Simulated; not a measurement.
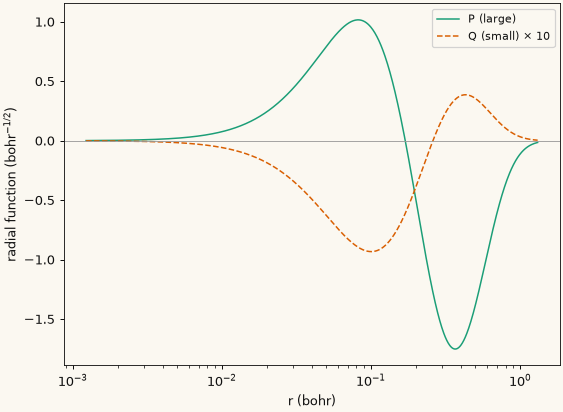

The niobium ion Nb²¹⁺ in the configuration [Ar] 3d2 (open shells shared over both j by 2j + 1). Computed with the in-house radial solver: Dirac Kohn-Sham, PBEsol, spin-unpolarised, spherical densities, finite nucleus.

The plot shows the large and small radial components of one occupied spinor.

### Which spinor (n, l, j) is it?

It is 3p3/2. The spinor has κ = −2: the large component has l = 1 and 1 radial node (r = 0.170 bohr), the small one has l = 2. The small component carries 0.14 % of the norm; ⟨r⟩ = 0.401 bohr and the eigenvalue is −1030 eV. The nodes of P give n − l − 1 and its extent picks the shell; Q has as many nodes as P for κ < 0 and one more for κ > 0.

Time and hardware: the run behind this took 0.1 s of wall time on one thread (processor not recorded).
